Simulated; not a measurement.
# W_Na (site 2) in Na4WO5 (P-1), charge +2, part 2 of 2

Aim: the structure, spin and electronic states of W_Na (site 2) in Na4WO5 (P-1) with charge +2. The model is a cell of 60 host atoms with 1 Na taken out and 1 W put in.

Plane-wave PAW DFT, PBEsol; relaxation and single points of a defect supercell at fixed charge in a uniform background.

So far: Starting point; Relaxation, PBEsol.

### Step 3. Levels and charges at this geometry

Level of this step: plane-wave PAW DFT, PBEsol; single point of a charged defect supercell on the structure relaxed with PBEsol.

This run also reports how far each state near the gap is spread, and the spin density at the nuclei.

qp2_M1.point/input.yaml reads:

```yaml
crystal:
  checkpoint: "../qp2_M1.relax.run"
  host: checkpoint
total_charge: 2
basis:
  ecutwfc: 420
  xc_grid: 2
hamiltonian:
  xc: pbesol
kpoints:
  mp_grid: { grid: [1, 1, 1], shift: [0.25, 0.25, 0.25] }
magnetization:
  spin_polarized: true
  initial_magnetization: 1
  spin_locking: { lock_magnetization: hard }
scf:
  occupations: { method: fermi_dirac, width: 0.01 }
  max_iter: 100
output:
  forces: true
  eigenvalues: true
  charged_corrections:
    epsilon: [[3.42, 0.15, 0.03], [0.15, 3.28, -0.06], [0.03, -0.06, 3.5]]
    static_epsilon: [[11.4, -1.91, 0.15], [-1.91, 12.44, -2.2], [0.15, -2.2, 15.45]]
    defect_position: [0.666667, 0.833333, 0.5]
  eigenstates: { localisation: true }
  populations: true
  efg: {}
checkpoint:
  read: "../qp2_M1.relax.run"
  write: "../qp2_M1.point.run"
  compress: false
  write_wavefunctions: false
  write_every: 100000
```

Command:

```bash
> dft run input.yaml --threads 4 --pin off --max-ram 6594MiB --backend cpu --events-out ev --progress --plain --runs-dir out
```

Numbers of over 12 decimals in the logs are rounded to 6 here.

What it wrote:

```text
[...]
crystal.checkpoint: the structure is that of <dir>, a `relax` run, at its step 13: its result, under pbesol at a charge of 2 e; 60 atoms read, 0 with a starting moment; crystal.structure_sha256 for this input is
W: output.efg is read without spin–orbit coupling, which moves field gradients at and beside such atoms by some per cent and up to a factor of two; PAW files take it under magnetization.noncollinear and magnetization.spin_orbit
[...]
Crystal: 60 atoms, lattice volume = 718.117 Å³
Basis set: ecut = 420 eV, 14055 PW (Γ), exchange–correlation on 160×120×120 points (8 copies of the dense FFT grid, shifted against one another)
Bands: 302, of which v1, the nominal top of the filled ones, is band 242 counted from 1 (241 counted from 0)
Symmetry: 1 space group operations
[...]
k-points: 1
[...]
Stability of the state it starts from, as read at its close in the collinear treatment: not read negative (Ritz values of 1 − χ₀K, real part plus size of imaginary part, from 0.34 to 0.65, by its mixing steps under no symmetry); [...]
Starting moments: Σ|m| = 1 μB on 60 of 60 sites; this step starts from the density that it was given
[...]
iter 1 solved again at ethr=1.05e-8 eV; its pass at ethr=3.10e-3 eV (dr2=5.09e-5 eV) is discarded
[...]
SCF iter  12: F=-122623.559491 eV  HF=-122623.559491 eV  |F-HF|=2.71e-9  |Δ(HF+E_count)|=   1.72e-9  Δρ=3.40e-7 (↑2.93e-7 ↓3.40e-7)  dr2=3.29e-9  dr2_m=3.12e-10  M=1.000 μB ∫|m|=1.496 μB  ethr=1.00e-12  ⟨swp⟩=2.0  Hψ=1089  notcnv=0
SCF 1 converged in 12 iterations: F = -122623.559491 eV  dr2 = 3.29e-9
[...]
SCF converged after 12 iterations
[...]
Magnetization: 1.0000 μB (242.0000 up, 241.0000 down)
Absolute magnetization: 1.5110 μB (∫|ρ↑−ρ↓|, with the PAW one-centre terms)
[...]
Per-site moments (μB) at R_I (Å): [(-0.000282821, 0.954610), (3.419373573557334e-5, 0.939405), (0.000465942, 0.930966), [... 57 left out ...]
Free energy (F): -122623.559491 eV
[...]
Internal energy: -122623.558779 eV  (E = F + TS)
E sigma→0 (E₀):  -122623.559135 eV
Entropy (-TS):   -0.000713 eV (-0.012 meV/atom)
Fermi energy:    9.492323 (↑ 9.402755, ↓ 9.525887) eV
[...]
--- Forces (eV/Å), atoms counted from 1 ---
  atom   1  Na    -0.00031106     0.00106692     0.00029045
  atom   2  Na     0.00139139    -0.00096614     0.00060727
  [... 3 atoms left out ...]
  atom   6  Na    -0.00005080     0.00118632     0.00016903
  [... 2 atoms left out ...]
  atom   9  Na    -0.00028445    -0.00075846     0.00104916
  [... 8 atoms left out ...]
  atom  18  W     -0.00019183    -0.00148454     0.00834476
  [... 4 atoms left out ...]
  atom  23  Na     0.00048868    -0.00075729    -0.00005527
  [... 15 atoms left out ...]
  atom  39  O      0.00575923    -0.00530973    -0.00658020
  [... 1 atom left out ...]
  atom  41  O     -0.00482841     0.01007551     0.00680191
  [... 2 atoms left out ...]
  atom  44  O      0.00090672     0.00093878    -0.00082314
  [... 3 atoms left out ...]
  atom  48  O     -0.00488025     0.00526416     0.00931719
  [... 8 atoms left out ...]
  atom  57  O      0.00143279    -0.00318037     0.00159876
  [... 1 atom left out ...]
  atom  59  O     -0.00766838     0.01063710    -0.00804528
  [... 1 atom left out ...]
  max |Σ_I F_I| component: 1.74e-5 eV/Å
--- PAW observables at the nuclei: V_zz in 10²¹ V/m², potentials from the cell's mean, atoms counted from 1 ---
  [... 10 lines on atoms farther from the defect left out ...]
  atom   6  Na V_zz =    +1.614997   η = 0.3950   by run symmetry: allowed
            electrostatic potential = -980.663651 V   contact ρ = 5876.217138 e/Å³   contact ρ_s (e/Å³): all electrons -0.006245, valence -0.005545
  [... 4 lines on atoms farther from the defect left out ...]
  atom   9  Na V_zz =    +1.097691   η = 0.5820   by run symmetry: allowed
[...]
atom  18  W  V_zz =   +44.264499   η = 0.2813   by run symmetry: allowed
[...]
atom  23  Na V_zz =    +1.306847   η = 0.1683   by run symmetry: allowed
[...]
atom  39  O  V_zz =    +2.760524   η = 0.5505   by run symmetry: allowed
[...]
atom  41  O  V_zz =    +2.748031   η = 0.4942   by run symmetry: allowed
[...]
atom  44  O  V_zz =    +3.072575   η = 0.1126   by run symmetry: allowed
[...]
atom  48  O  V_zz =    +3.187128   η = 0.6038   by run symmetry: allowed
[...]
atom  57  O  V_zz =    +3.027858   η = 0.9915   by run symmetry: allowed
[...]
atom  59  O  V_zz =    +6.534396   η = 0.7902   by run symmetry: allowed
[...]
F Makov-Payne    = n/a  (the rows are of the electrons' constant alone; dft place-levels tells what screens the charge)
[...]
--- Band table (eV) ---
[...]
--- Löwdin populations: 60 sites ---
  site symbol       q [e]    m [muB]
     0     Na      8.2525    -0.0016
     1     Na      8.2518     0.0000
  [... 3 atoms left out ...]
     5     Na      8.2455     0.0000
  [... 2 atoms left out ...]
     8     Na      8.2509    -0.0006
  [... 8 atoms left out ...]
    17      W     12.7185     0.8856
  [... 4 atoms left out ...]
    22     Na      8.2445     0.0015
  [... 15 atoms left out ...]
    38      O      6.7665    -0.0026
  [... 1 atom left out ...]
    40      O      6.7925     0.0277
  [... 2 atoms left out ...]
    43      O      6.8034     0.0312
  [... 3 atoms left out ...]
    47      O      6.8085     0.0187
  [... 8 atoms left out ...]
    56      O      6.7907     0.0005
  [... 1 atom left out ...]
    58      O      6.7623     0.0043
  [... 1 atom left out ...]
  spilling = 0.004162 (of n_electrons = 483.000000)
```

Run time: 17 s. Hardware: 4 threads of AMD EPYC 9R45, shared host; peak memory 2.4 GiB; 63 s of CPU time.

States next to the filling edge at the first k-point, on the run's own zero (eigenstates.tsv). The participation number counts the atoms that a state is spread over, of 60; bands count from 0.

| spin | band | energy (eV) | occupation | participation | largest share on | share |
| --- | --- | --- | --- | --- | --- | --- |
| down | 235 | 6.066 | 1.00 | 6.6 | O40 | 0.22 |
| down | 236 | 6.105 | 1.00 | 8.0 | O50 | 0.25 |
| down | 237 | 6.136 | 1.00 | 7.7 | O37 | 0.19 |
| down | 238 | 6.154 | 1.00 | 8.9 | O47 | 0.16 |
| down | 239 | 6.329 | 1.00 | 6.5 | O54 | 0.29 |
| down | 240 | 9.474 | 0.99 | 8.4 | W18 | 0.27 |
| down | 241 | 9.577 | 0.01 | 4.3 | W26 | 0.45 |
| down | 242 | 9.809 | 0.00 | 9.5 | W29 | 0.23 |
| down | 243 | 9.900 | 0.00 | 10.2 | W29 | 0.24 |
| down | 244 | 9.948 | 0.00 | 11.4 | W27 | 0.20 |
| down | 245 | 10.007 | 0.00 | 15.7 | W27 | 0.15 |
| up | 236 | 6.100 | 1.00 | 8.3 | O50 | 0.25 |
| up | 237 | 6.132 | 1.00 | 7.8 | O37 | 0.19 |
| up | 238 | 6.151 | 1.00 | 8.8 | O47 | 0.16 |
| up | 239 | 6.328 | 1.00 | 6.5 | O54 | 0.29 |
| up | 240 | 9.165 | 1.00 | 3.9 | W18 | 0.48 |
| up | 241 | 9.295 | 1.00 | 5.0 | W18 | 0.42 |
| up | 242 | 9.510 | 0.00 | 5.2 | W26 | 0.39 |
| up | 243 | 9.834 | 0.00 | 8.9 | W29 | 0.27 |
| up | 244 | 9.941 | 0.00 | 10.8 | W27 | 0.24 |
| up | 245 | 9.999 | 0.00 | 12.2 | W29 | 0.21 |
| up | 246 | 10.017 | 0.00 | 11.8 | W29 | 0.22 |

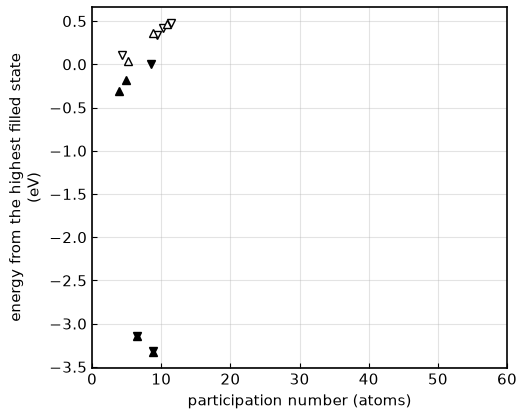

States next to the filling edge at the first k-point: energy against spread. Filled marks are occupied, open marks empty; triangles up and down are the spins.

Under PBEsol at one point at (¼, ¼, ¼), the highest filled state is spin down, spread over 8 of 60 atoms, and the lowest empty one, 0.04 eV above it, is spin up, spread over 5 of 60 atoms.

Löwdin populations of the atoms near the centre, and their excess over far atoms of the same element, which can also hold differences between inequivalent host sites (the log counts sites from 0):

| atom | distance from the centre (Å) | electrons | excess |
| --- | --- | --- | --- |
| W18 | 0.54 | 12.719 | 0.443 |
| O48 | 1.84 | 6.808 | -0.030 |
| O44 | 1.89 | 6.803 | -0.035 |
| O41 | 2.02 | 6.792 | -0.046 |
| O39 | 2.10 | 6.767 | -0.071 |
| O59 | 2.49 | 6.762 | -0.076 |
| O57 | 2.85 | 6.791 | -0.047 |
| Na6 | 3.15 | 8.246 | -0.003 |

The largest moments in the atoms' spheres: W18 0.40, W29 -0.05, W27 0.04, O44 0.03, O41 0.02, O48 0.02 μB.

Isotropic hyperfine couplings from the contact spin densities (Fermi contact term with core polarisation, no dipolar part), the largest:

| atom | isotope | distance from the centre (Å) | contact spin density (e/Å³) | A (MHz) |
| --- | --- | --- | --- | --- |
| W29 | 183W | 3.23 | 2.70 | 75.4 |
| W27 | 183W | 3.27 | 1.39 | 38.8 |
| W18 | 183W | 0.54 | -0.457 | -12.8 |
| O44 | 17O | 1.89 | 0.0963 | -8.6 |
| O41 | 17O | 2.02 | 0.0954 | -8.6 |
| O39 | 17O | 2.10 | 0.0630 | -5.7 |
| Na11 | 23Na | 3.31 | -0.0315 | -5.5 |
| O48 | 17O | 1.84 | 0.0545 | -4.9 |
| W26 | 183W | 4.64 | -0.124 | -3.5 |
| Na1 | 23Na | 5.58 | -0.0184 | -3.2 |

### Step 4. Results

- charge: +2
- total moment: 1.00 μB, locked in the input
- energy gained in the first finished relaxation of this state as set up: 5.59 eV, from the randomly displaced start
- largest displacement from the ideal sites: 0.53 Å
- neighbours of W18: O 1.94, O 1.94, O 1.96, O 2.08, O 2.10, Na 2.94 Å
- move of W18 off its site: 0.53 Å
- highest filled state at the first k-point: spin down, spread over 8 of 60 atoms
- lowest empty state at the first k-point: 0.04 eV above it, spin up, spread over 5 of 60 atoms
- largest contact hyperfine coupling: 75 MHz (183W, W29)

What this shows: At charge +2 the cell relaxes by 5.59 eV from its start (a figure that depends in part on that start) in its first finished relaxation; after the last one (PBEsol) atoms stand up to 0.53 Å from the ideal sites; at the first k-point the highest filled state is spread over 8 of 60 atoms and the lowest empty one lies 0.04 eV above it. The energy fell by 5.593 eV from the randomly displaced start; against the sites as typed, W18 ends farthest off, by 0.53 Å, once the mean shift is taken out. Limits: one k-point off the zone centre stands for the whole zone; the images are only 8.4 Å apart; PBEsol makes the gap too small and tends to spread out bound carriers; spin–orbit coupling, which can matter with heavy atoms, is left out.

[Logs are printed without paths, hosts, clocks, repeated set-up lines and the standing remarks that a program may print on its own settings, such as how far it seeks lower states.]

[Hosts, paths, dates, database ids (printed as entryN), source tags and the programs' standing remarks are cut or masked in the printed files.]

[A defect's name tells the site on which it was built; relaxed atoms can leave that site.]

[For some hosts the program warned that the k-mesh of the response run may be too coarse for force constants and the static dielectric constant; such warnings are not shown here.]
